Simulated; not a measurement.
**GaH6NOSi2: a spread of methods and bases**

Aim: run GaH6NOSi2 under a spread of inputs, and see what each costs and gives.

Program: an electronic-structure code, Gaussian basis. Level of theory: the settings change from run to run. These are calculated values, not measurements.

## 1. The geometry

The geometry comes from an earlier relaxation with PBE0-D4 in a triple-zeta def2 set; it is a stationary point, not always the lowest conformer.

11 atoms, charge 0, spin multiplicity 1.

Atoms are counted from 1 here; the program's logs count them from 0.

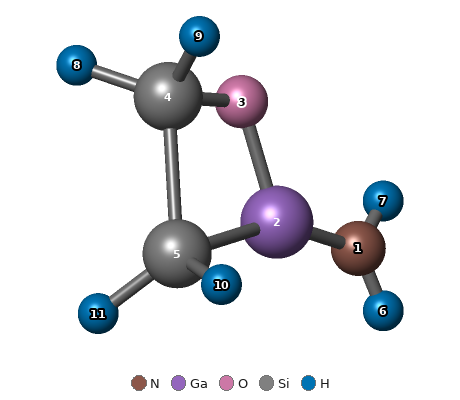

The geometry (nitrogen brown, gallium purple, oxygen pink, silicon grey, hydrogen blue); atoms are numbered from 1 in the order of the file.

## 2. rPW86-PBE/6-31G

Options: multiplicity 3, atoms shaken by 0.03 Å.

The input, in.yaml:

```yaml
crystal:
  periodic: [false, false, false]
  atoms:
    - {symbol: N, position_ang: [-1.373354, 2.359325, -0.333450]}
    - {symbol: Ga, position_ang: [-0.428449, 0.813643, -0.218337]}
    - {symbol: O, position_ang: [-0.744468, -0.296276, 1.235744]}
    - {symbol: Si, position_ang: [0.288604, -1.543342, 1.066575]}
    - {symbol: Si, position_ang: [1.236858, -0.755477, -0.965846]}
    - {symbol: H, position_ang: [-1.307426, 2.993453, -1.092960]}
    - {symbol: H, position_ang: [-2.052522, 2.538793, 0.348268]}
    - {symbol: H, position_ang: [-0.423760, -2.833806, 0.912398]}
    - {symbol: H, position_ang: [1.267843, -1.584999, 2.187112]}
    - {symbol: H, position_ang: [2.590951, -0.300906, -0.970797]}
    - {symbol: H, position_ang: [0.934953, -1.511707, -2.244189]}
basis:
  gaussian: {orbitals: 6-31G}
magnetization: {spin_polarized: true, initial_magnetization: 2}
hamiltonian: {xc: {name: rPW86-PBE}}
output: {forces: true}
```

Started as:

```sh
$ dft run in.yaml --threads 4 --pin off --events-out ev --progress --plain --max-ram 10444MiB
```

The log of the run:

```text
Functional definition: rPW86-PBE
  name "rPW86-PBE"
  cite "Murray, Lee & Langreth, J. Chem. Theory Comput. 5, 2754 (2009) doi:10.1021/ct900365q"
  cite "Perdew, Burke & Ernzerhof, Phys. Rev. Lett. 77, 3865 (1996) doi:10.1103/PhysRevLett.77.3865"
  parent pbe
  exchange = rpw86_x
  correlation = pbe_c
936 factors; integrals over basis functions are off by at most 2.5e-4 eV
mean field evaluation 1: about -71776.9502 eV, gradient 7.1e1 eV
mean field evaluation 2: about -71536.0527 eV, gradient 1.8e2 eV
mean field evaluation 4: about -71779.5117 eV, gradient 5.7e1 eV
mean field evaluation 8: about -71796.4291 eV, gradient 9.6e0 eV
mean field evaluation 16: about -71797.3116 eV, gradient 3.1e-1 eV
mean field evaluation 32: about -71797.3213 eV, gradient 4.9e-6 eV
mean field evaluation 64: about -71796.9149 eV, gradient 3.1e0 eV
mean field evaluation 96: about -71796.5585 eV, gradient 1.9e0 eV
mean field -71797.32125737 eV, -2638.5028902361 hartree, gradient 4.9e-6 eV, S^2 2.001970; 8 other end points of the search recorded, 0 dependent functions left out
the calculation of the forces begins
reference -71797.32139938 eV, -2638.5028954548 hartree; 41, 39 occupied and 44, 46 virtual orbitals, 936 factors
Total energy: -71797.32139938 eV, -2638.5028954548 hartree
Atom 0 at    -1.373354     2.359325    -0.333450 Å, force     0.811824     0.253882    -0.267010 eV/Å
Atom 1 at    -0.428449     0.813643    -0.218337 Å, force     0.781458    -0.578419    -0.654210 eV/Å
Atom 2 at    -0.744468    -0.296276     1.235744 Å, force    -3.276575     2.942558     1.604712 eV/Å
Atom 3 at     0.288604    -1.543342     1.066575 Å, force     2.397687    -3.019375    -0.603024 eV/Å
Atom 4 at     1.236858    -0.755477    -0.965846 Å, force    -1.150425    -0.428027    -0.387051 eV/Å
Atom 5 at    -1.307426     2.993453    -1.092960 Å, force    -0.060647     0.841346    -0.835456 eV/Å
Atom 6 at    -2.052522     2.538793     0.348268 Å, force    -1.708446     0.428945     1.089576 eV/Å
Atom 7 at    -0.423760    -2.833806     0.912398 Å, force    -0.234063    -0.566557     0.197107 eV/Å
Atom 8 at     1.267843    -1.584999     2.187112 Å, force     0.442796    -0.122685     0.287373 eV/Å
Atom 9 at     2.590951    -0.300906    -0.970797 Å, force     1.773820     0.373750    -0.211123 eV/Å
Atom 10 at     0.934953    -1.511707    -2.244189 Å, force     0.222572    -0.125418    -0.220893 eV/Å
Dipole moment:    -0.035458     0.374406    -0.186323 e Å
```

Run time: 22 s. Hardware: 4 threads of Arm Neoverse V1, shared host; peak memory 0.53 GiB.

Largest force 4.687 eV/Å, dipole 2.02 D, ⟨S²⟩ 2.002.

## 3. PBE-QIDH/def2-SVP

The input, in.yaml:

```yaml
crystal:
  periodic: [false, false, false]
  atoms:
    - {symbol: N, position_ang: [-1.400464, 2.333376, -0.331463]}
    - {symbol: Ga, position_ang: [-0.412609, 0.831388, -0.239628]}
    - {symbol: O, position_ang: [-0.721927, -0.249939, 1.230945]}
    - {symbol: Si, position_ang: [0.300510, -1.530841, 1.071600]}
    - {symbol: Si, position_ang: [1.232112, -0.757687, -0.961711]}
    - {symbol: H, position_ang: [-1.341977, 3.010356, -1.071191]}
    - {symbol: H, position_ang: [-2.082701, 2.575537, 0.367450]}
    - {symbol: H, position_ang: [-0.419614, -2.830131, 0.961520]}
    - {symbol: H, position_ang: [1.275441, -1.630298, 2.193464]}
    - {symbol: H, position_ang: [2.639273, -0.274462, -0.991733]}
    - {symbol: H, position_ang: [0.931965, -1.477300, -2.229242]}
basis:
  gaussian: {orbitals: def2-SVP}
hamiltonian: {xc: {name: PBE-QIDH}}
output: {forces: true}
```

The command is unchanged.

The log of the run:

```text
Functional definition: PBE-QIDH
  name "PBE-QIDH"
  cite "Brémond, Sancho-García, Pérez-Jiménez & Adamo, J. Chem. Phys. 141, 031101 (2014) doi:10.1063/1.4890314"
  cite "Perdew, Burke & Ernzerhof, Phys. Rev. Lett. 77, 3865 (1996) doi:10.1103/PhysRevLett.77.3865"
  parameter a = 3^(-1/3)
  parameter c = 1/3
  exchange = (1 - a)*pbe_x + a*exact_x
  correlation = (1 - c)*pbe_c + c*(mp2_os + mp2_ss)
1232 factors; integrals over basis functions are off by at most 1.2e-3 eV
mean field evaluation 1: about -71707.7964 eV, gradient 5.7e1 eV
mean field evaluation 2: about -71707.7966 eV, gradient 5.7e1 eV
mean field evaluation 4: about -71714.3128 eV, gradient 5.7e0 eV
mean field evaluation 8: about -71714.3878 eV, gradient 2.9e-1 eV
mean field evaluation 16: about -71714.3882 eV, gradient 9.8e-5 eV
mean field -71714.38819509 eV, -2635.4551564115 hartree, gradient 7.5e-6 eV, S^2 0.000000; 0 other end points of the search recorded, 0 dependent functions left out
21 core orbitals not correlated: weight in the atoms' cores, before any rotation towards them, 1.000 or more for the frozen orbitals, at most 0.000 for the correlated occupied ones
reference -71714.38820869 eV, -2635.4551569111 hartree; 19, 19 occupied and 86, 86 virtual orbitals, 1232 factors
second order -23.62875304 eV of doubles, -0.00000000 eV of singles
the calculation of the forces begins
Total energy: -71722.26445970 eV, -2635.7446037971 hartree
Atom 0 at    -1.400464     2.333376    -0.331463 Å, force     0.254722    -0.330944    -0.031056 eV/Å
Atom 1 at    -0.412609     0.831388    -0.239628 Å, force    -0.221945     0.155278     0.153580 eV/Å
Atom 2 at    -0.721927    -0.249939     1.230945 Å, force    -0.289064     0.533498    -0.119623 eV/Å
Atom 3 at     0.300510    -1.530841     1.071600 Å, force     0.301283    -0.573459     0.143997 eV/Å
Atom 4 at     1.232112    -0.757687    -0.961711 Å, force     0.047592     0.063400    -0.126183 eV/Å
Atom 5 at    -1.341977     3.010356    -1.071191 Å, force    -0.009327     0.116240    -0.099538 eV/Å
Atom 6 at    -2.082701     2.575537     0.367450 Å, force    -0.092342     0.033489     0.094507 eV/Å
Atom 7 at    -0.419614    -2.830131     0.961520 Å, force     0.065300     0.047712    -0.013136 eV/Å
Atom 8 at     1.275441    -1.630298     2.193464 Å, force    -0.023042    -0.015165    -0.077510 eV/Å
Atom 9 at     2.639273    -0.274462    -0.991733 Å, force    -0.036881    -0.029653     0.022898 eV/Å
Atom 10 at     0.931965    -1.477300    -2.229242 Å, force     0.003704    -0.000396     0.052065 eV/Å
Dipole moment:    -0.007732     0.373515    -0.353444 e Å
```

It took 6.5 s on 4 threads of Arm Neoverse V1, shared host; peak memory 0.53 GiB.

Largest force 0.664 eV/Å, dipole 2.47 D.

## 4. BLYP/def2-mTZVPP

Options: density fitting with def2-universal-jkfit, D3(BJ) with three-body dispersion.

in.yaml, as its differences from that of step 3:

```diff
@@ -15,4 +15,4 @@
 basis:
-  gaussian: {orbitals: def2-SVP}
-hamiltonian: {xc: {name: PBE-QIDH}}
+  gaussian: {orbitals: def2-mTZVPP, fitting: {mean_field: def2-universal-jkfit}}
+hamiltonian: {xc: {name: BLYP}, dispersion: d3bjatm}
 output: {forces: true}
```

The command is unchanged.

The log of the run:

```text
Functional definition: BLYP
  name "BLYP"
  cite "Becke, Phys. Rev. A 38, 3098 (1988) doi:10.1103/PhysRevA.38.3098"
  cite "Lee, Yang & Parr, Phys. Rev. B 37, 785 (1988) doi:10.1103/PhysRevB.37.785"
  parameter beta = 0.0042
  parameter a = 0.04918
  parameter b = 0.132
  parameter c = 0.2533
  parameter d = 0.349
  exchange = b88_x(beta = beta)
  correlation = lyp_c(a = a, b = b, c = c, d = d)
784 factors; integrals over basis functions are off by at most 8.8e-1 eV
mean field evaluation 1: about -71752.3432 eV, gradient 1.1e2 eV
mean field evaluation 2: about -71556.1121 eV, gradient 2.6e2 eV
mean field evaluation 4: about -71769.7920 eV, gradient 4.0e1 eV
mean field evaluation 8: about -71772.4639 eV, gradient 9.6e-1 eV
mean field evaluation 16: about -71772.4627 eV, gradient 2.0e-4 eV
mean field -71772.46267333 eV, -2637.5893541225 hartree, gradient 4.3e-5 eV, S^2 0.000000; 0 other end points of the search recorded, 0 dependent functions left out
the calculation of the forces begins
reference -71772.46307497 eV, -2637.5893688823 hartree; 40, 40 occupied and 128, 128 virtual orbitals, 784 factors
Total energy: -71773.05405360 eV, -2637.6110869466 hartree
Atom 0 at    -1.400464     2.333376    -0.331463 Å, force    -0.167463     0.232013     0.010964 eV/Å
Atom 1 at    -0.412609     0.831388    -0.239628 Å, force     0.366600     0.002314    -0.510329 eV/Å
Atom 2 at    -0.721927    -0.249939     1.230945 Å, force    -0.640712     0.277885     0.609940 eV/Å
Atom 3 at     0.300510    -1.530841     1.071600 Å, force     0.464239    -0.789104     0.129607 eV/Å
Atom 4 at     1.232112    -0.757687    -0.961711 Å, force     0.204210    -0.108679    -0.174609 eV/Å
Atom 5 at    -1.341977     3.010356    -1.071191 Å, force     0.006228     0.307367    -0.307874 eV/Å
Atom 6 at    -2.082701     2.575537     0.367450 Å, force    -0.304500     0.136768     0.284397 eV/Å
Atom 7 at    -0.419614    -2.830131     0.961520 Å, force    -0.026544    -0.048112     0.005494 eV/Å
Atom 8 at     1.275441    -1.630298     2.193464 Å, force     0.029094    -0.009093     0.045736 eV/Å
Atom 9 at     2.639273    -0.274462    -0.991733 Å, force     0.063828     0.019654    -0.025351 eV/Å
Atom 10 at     0.931965    -1.477300    -2.229242 Å, force     0.005020    -0.021014    -0.067974 eV/Å
Dipole moment:     0.011215     0.306938    -0.314413 e Å
```

It took 1.8 s on 4 threads of Arm Neoverse V1, shared host; peak memory 0.53 GiB.

Largest force 0.927 eV/Å, dipole 2.11 D.

## 5. SVWN5/aug-pcseg-2

This run has coordinates scaled by 0.96, the search for lower states set to off.

The input, in.yaml:

```yaml
crystal:
  periodic: [false, false, false]
  atoms:
    - {symbol: N, position_ang: [-1.344445, 2.240041, -0.318205]}
    - {symbol: Ga, position_ang: [-0.396104, 0.798133, -0.230043]}
    - {symbol: O, position_ang: [-0.693050, -0.239942, 1.181707]}
    - {symbol: Si, position_ang: [0.288489, -1.469607, 1.028736]}
    - {symbol: Si, position_ang: [1.182827, -0.727379, -0.923242]}
    - {symbol: H, position_ang: [-1.288298, 2.889942, -1.028343]}
    - {symbol: H, position_ang: [-1.999392, 2.472515, 0.352752]}
    - {symbol: H, position_ang: [-0.402830, -2.716926, 0.923059]}
    - {symbol: H, position_ang: [1.224424, -1.565086, 2.105726]}
    - {symbol: H, position_ang: [2.533702, -0.263483, -0.952064]}
    - {symbol: H, position_ang: [0.894687, -1.418208, -2.140073]}
basis:
  gaussian: {orbitals: aug-pcseg-2}
hamiltonian: {xc: {name: SVWN5}}
scf: {lower_state_search: off}
output: {forces: true}
```

Same command.

The log of the run:

```text
Functional definition: SVWN5
  name "SVWN5"
  cite "Dirac, Proc. Camb. Phil. Soc. 26, 376 (1930) doi:10.1017/S0305004100016108"
  cite "Slater, Phys. Rev. 81, 385 (1951) doi:10.1103/PhysRev.81.385"
  cite "Vosko, Wilk & Nusair, Can. J. Phys. 58, 1200 (1980) doi:10.1139/p80-159"
  exchange = slater_x
  correlation = vwn5_c
these checks for a lower state are left out or cut short: stability, starts, cluster_reference, orbital_swaps, neighbouring_geometries, increment
1857 factors; their error is unknown
mean field evaluation 1: about -71579.5498 eV, gradient 1.1e2 eV
mean field evaluation 2: about -71400.6802 eV, gradient 2.5e2 eV
mean field evaluation 4: about -71599.5972 eV, gradient 3.4e1 eV
mean field evaluation 8: about -71601.7569 eV, gradient 6.0e-1 eV
mean field evaluation 16: about -71601.7131 eV, gradient 5.0e-4 eV
mean field -71601.71313308 eV, -2631.3144242563 hartree, gradient 3.9e-6 eV, S^2 0.000000; 0 other end points of the search recorded, 0 dependent functions left out
the calculation of the forces begins
reference -71601.71321235 eV, -2631.3144271694 hartree; 40, 40 occupied and 349, 349 virtual orbitals, 1857 factors
Total energy: -71601.71321235 eV, -2631.3144271694 hartree
Atom 0 at    -1.344445     2.240041    -0.318205 Å, force     0.597057    -0.857069     0.028189 eV/Å
Atom 1 at    -0.396104     0.798133    -0.230043 Å, force     0.705891    -0.104170    -0.872808 eV/Å
Atom 2 at    -0.693050    -0.239942     1.181707 Å, force    -1.853608     1.217278     1.360289 eV/Å
Atom 3 at     0.288489    -1.469607     1.028736 Å, force     0.989936    -1.083306    -0.307831 eV/Å
Atom 4 at     1.182827    -0.727379    -0.923242 Å, force    -0.105570    -0.010169     0.158940 eV/Å
Atom 5 at    -1.288298     2.889942    -1.028343 Å, force     0.187084     1.747104    -1.956301 eV/Å
Atom 6 at    -1.999392     2.472515     0.352752 Å, force    -1.770106     0.590957     1.852023 eV/Å
Atom 7 at    -0.402830    -2.716926     0.923059 Å, force    -0.644897    -1.209351    -0.099858 eV/Å
Atom 8 at     1.224424    -1.565086     2.105726 Å, force     0.905724    -0.111940     1.026787 eV/Å
Atom 9 at     2.533702    -0.263483    -0.952064 Å, force     1.265628     0.453388    -0.035752 eV/Å
Atom 10 at     0.894687    -1.418208    -2.140073 Å, force    -0.277140    -0.632722    -1.153678 eV/Å
Dipole moment:    -0.038065     0.350910    -0.289491 e Å
Checks for a lower state left out: stability, starts, cluster_reference, orbital_swaps, neighbouring_geometries, increment
```

It took 4.1 s on 4 threads of Arm Neoverse V1, shared host; peak memory 0.87 GiB.

Largest force 2.630 eV/Å, dipole 2.19 D.

## 6. wPBEh/def2-SVP

Options: atoms shaken by 0.03 Å.

The input, in.yaml:

```yaml
crystal:
  periodic: [false, false, false]
  atoms:
    - {symbol: N, position_ang: [-1.412129, 2.330988, -0.278293]}
    - {symbol: Ga, position_ang: [-0.430206, 0.813685, -0.206483]}
    - {symbol: O, position_ang: [-0.732850, -0.285414, 1.218271]}
    - {symbol: Si, position_ang: [0.314838, -1.514475, 1.075516]}
    - {symbol: Si, position_ang: [1.200847, -0.790919, -0.946298]}
    - {symbol: H, position_ang: [-1.332434, 3.058955, -1.062768]}
    - {symbol: H, position_ang: [-2.057049, 2.624124, 0.364123]}
    - {symbol: H, position_ang: [-0.388185, -2.846416, 0.946871]}
    - {symbol: H, position_ang: [1.258005, -1.589168, 2.196428]}
    - {symbol: H, position_ang: [2.690117, -0.248996, -0.996448]}
    - {symbol: H, position_ang: [0.940241, -1.499830, -2.215881]}
basis:
  gaussian: {orbitals: def2-SVP}
hamiltonian: {xc: {name: wPBEh}}
```

Launched as before.

The log of the run:

```text
Functional definition: wPBEh
  name "wPBEh"
  cite "Heyd, Scuseria & Ernzerhof, J. Chem. Phys. 118, 8207 (2003) doi:10.1063/1.1564060"
  cite "Krukau, Vydrov, Izmaylov & Scuseria, J. Chem. Phys. 125, 224106 (2006) doi:10.1063/1.2404663"
  cite "Heyd & Scuseria, J. Chem. Phys. 120, 7274 (2004) doi:10.1063/1.1668634"
  cite "Ernzerhof & Perdew, J. Chem. Phys. 109, 3313 (1998) doi:10.1063/1.476928"
  cite "Perdew, Burke & Ernzerhof, Phys. Rev. Lett. 77, 3865 (1996) doi:10.1103/PhysRevLett.77.3865"
  parent pbe
  parameter a = 0.25
  parameter omega = 0.11/bohr
  exchange = wpbe_x - a*pbe_x_sr(omega) + a*exact_x_sr(omega)
  correlation = pbe_c
1232 factors; integrals over basis functions are off by at most 1.1e-3 eV
118 factors; integrals over basis functions are off by at most 3.3e-7 eV
mean field evaluation 1: about -71727.4479 eV, gradient 7.8e1 eV
mean field evaluation 2: about -71676.0803 eV, gradient 1.6e2 eV
mean field evaluation 4: about -71738.3821 eV, gradient 1.5e1 eV
mean field evaluation 8: about -71738.8759 eV, gradient 1.1e0 eV
mean field evaluation 16: about -71738.8784 eV, gradient 1.0e-4 eV
mean field -71738.87844835 eV, -2636.3551566186 hartree, gradient 1.9e-5 eV, S^2 0.000000; 0 other end points of the search recorded, 0 dependent functions left out
reference -71738.87849352 eV, -2636.3551582786 hartree; 40, 40 occupied and 86, 86 virtual orbitals, 1232 factors
Total energy: -71738.87849352 eV, -2636.3551582786 hartree
```

It took 2 s on 4 threads of Arm Neoverse V1, shared host; peak memory 0.53 GiB.

## 7. B97M-V/aug-cc-pVDZ

Set apart from the defaults: the search for lower states set to off.

The input, in.yaml:

```yaml
crystal:
  periodic: [false, false, false]
  atoms:
    - {symbol: N, position_ang: [-1.400464, 2.333376, -0.331463]}
    - {symbol: Ga, position_ang: [-0.412609, 0.831388, -0.239628]}
    - {symbol: O, position_ang: [-0.721927, -0.249939, 1.230945]}
    - {symbol: Si, position_ang: [0.300510, -1.530841, 1.071600]}
    - {symbol: Si, position_ang: [1.232112, -0.757687, -0.961711]}
    - {symbol: H, position_ang: [-1.341977, 3.010356, -1.071191]}
    - {symbol: H, position_ang: [-2.082701, 2.575537, 0.367450]}
    - {symbol: H, position_ang: [-0.419614, -2.830131, 0.961520]}
    - {symbol: H, position_ang: [1.275441, -1.630298, 2.193464]}
    - {symbol: H, position_ang: [2.639273, -0.274462, -0.991733]}
    - {symbol: H, position_ang: [0.931965, -1.477300, -2.229242]}
basis:
  gaussian: {orbitals: aug-cc-pVDZ}
hamiltonian: {xc: {name: B97M-V}}
scf: {lower_state_search: off}
```

The command is unchanged.

The log of the run:

```text
Functional definition: B97M-V
  name "B97M-V"
  cite "Mardirossian & Head-Gordon, J. Chem. Phys. 142, 074111 (2015) doi:10.1063/1.4907719"
  cite "Becke, J. Chem. Phys. 107, 8554 (1997) doi:10.1063/1.475007"
  cite "Vydrov & Van Voorhis, J. Chem. Phys. 133, 244103 (2010) doi:10.1063/1.3521275"
  # Of w^i u^j: cxij and so on, Table III.
  parameter cx00 = 1.000
  parameter cx01 = 1.308
  parameter cx02 = 1.901
  parameter cx10 = 0.416
  parameter cx11 = 3.070
  parameter css00 = 1.000
  parameter css02 = -1.855
  parameter css10 = -5.668
  parameter css32 = -20.497
  parameter css42 = -20.364
  parameter cos00 = 1.000
  parameter cos01 = 1.573
  parameter cos03 = -6.298
  parameter cos10 = 2.535
  parameter cos32 = -6.427
  parameter b = 6.0
  parameter c = 0.01
  gx(w, u) = cx00 + cx01*u + cx02*u^2 + (cx10 + cx11*u)*w
  gss(w, u) = css00 + css02*u^2 + css10*w + (css32*w^3 + css42*w^4)*u^2
  gos(w, u) = cos00 + cos01*u + cos03*u^3 + cos10*w + cos32*w^3*u^2
  exchange = spin_sum(e_x_unif_s*gx(b97_w, b97_u_x))
  correlation = spin_sum(e_c_pw_mod_same_spin*gss(b97_w, b97_u_same))
      + integral(e_c_pw_mod_opposite_spin*gos(b97_w_opposite, b97_u_opposite)) + vv10(b, c)
these checks for a lower state are left out or cut short: stability, starts, cluster_reference, orbital_swaps, neighbouring_geometries, increment
1881 factors; their error is unknown
mean field evaluation 1: about -71737.6516 eV, gradient 9.1e1 eV
mean field evaluation 2: about -71587.2985 eV, gradient 2.2e2 eV
mean field evaluation 4: about -71752.4078 eV, gradient 3.2e1 eV
mean field evaluation 8: about -71754.6529 eV, gradient 1.8e-1 eV
mean field evaluation 16: about -71754.5768 eV, gradient 6.5e-4 eV
mean field -71754.57679122 eV, -2636.9320600784 hartree, gradient 6.4e-6 eV, S^2 0.000000; 0 other end points of the search recorded, 0 dependent functions left out
reference -71754.57694582 eV, -2636.9320657596 hartree; 40, 40 occupied and 150, 150 virtual orbitals, 1881 factors
Total energy: -71754.57694582 eV, -2636.9320657596 hartree
Checks for a lower state left out: stability, starts, cluster_reference, orbital_swaps, neighbouring_geometries, increment
```

Run time: 7 s. Hardware: 4 threads of Arm Neoverse V1, shared host; peak memory 0.53 GiB.

## 8. B97/cc-pVTZ

Options: multiplicity 3, atoms shaken by 0.15 Å.

The input, in.yaml:

```yaml
crystal:
  periodic: [false, false, false]
  atoms:
    - {symbol: N, position_ang: [-1.362068, 2.363046, -0.417226]}
    - {symbol: Ga, position_ang: [-0.417791, 0.498321, -0.413309]}
    - {symbol: O, position_ang: [-1.049945, -0.252384, 1.384567]}
    - {symbol: Si, position_ang: [0.373091, -1.622794, 0.958148]}
    - {symbol: Si, position_ang: [1.285276, -0.839202, -0.804303]}
    - {symbol: H, position_ang: [-1.537763, 2.920749, -1.031114]}
    - {symbol: H, position_ang: [-1.867054, 2.417366, 0.470043]}
    - {symbol: H, position_ang: [-0.297803, -2.679981, 1.233659]}
    - {symbol: H, position_ang: [1.372099, -1.753149, 2.404120]}
    - {symbol: H, position_ang: [2.692508, -0.300762, -0.768249]}
    - {symbol: H, position_ang: [1.449206, -1.577623, -2.267740]}
basis:
  gaussian: {orbitals: cc-pVTZ}
magnetization: {spin_polarized: true, initial_magnetization: 2}
hamiltonian: {xc: {name: B97}}
```

Launched as before.

The log of the run:

```text
Functional definition: B97
  name "B97"
  cite "Becke, J. Chem. Phys. 107, 8554 (1997) doi:10.1063/1.475007"
  parameter cx = 0.1943
  parameter cx0 = 0.8094
  parameter cx1 = 0.5073
  parameter cx2 = 0.7481
  parameter css0 = 0.1737
  parameter css1 = 2.3487
  parameter css2 = -2.4868
  parameter cos0 = 0.9454
  parameter cos1 = 0.7471
  parameter cos2 = -4.5961
  exchange = spin_sum(e_x_unif_s*poly(b97_u_x, cx0, cx1, cx2)) + cx*exact_x
  correlation = spin_sum(e_c_pw_same_spin*poly(b97_u_same, css0, css1, css2))
      + integral(e_c_pw_opposite_spin*poly(b97_u_opposite, cos0, cos1, cos2))
1662 factors; their error is unknown
mean field evaluation 1: about -71740.9545 eV, gradient 6.6e1 eV
mean field evaluation 2: about -71515.4872 eV, gradient 1.8e2 eV
mean field evaluation 4: about -71748.1433 eV, gradient 4.9e1 eV
mean field evaluation 8: about -71759.1501 eV, gradient 3.0e0 eV
mean field evaluation 16: about -71759.3976 eV, gradient 1.8e-1 eV
mean field evaluation 32: about -71759.3978 eV, gradient 1.8e-5 eV
mean field -71759.39776349 eV, -2637.1092275416 hartree, gradient 1.8e-5 eV, S^2 2.015100; 6 other end points of the search recorded, 0 dependent functions left out
reference -71759.39779744 eV, -2637.1092287891 hartree; 41, 39 occupied and 214, 216 virtual orbitals, 1662 factors
Total energy: -71759.39779744 eV, -2637.1092287891 hartree
```

Run time: 32 s. Hardware: 4 threads of Arm Neoverse V1, shared host; peak memory 1.3 GiB.

⟨S²⟩ 2.015.

(Part 1 of 2 ends here.)
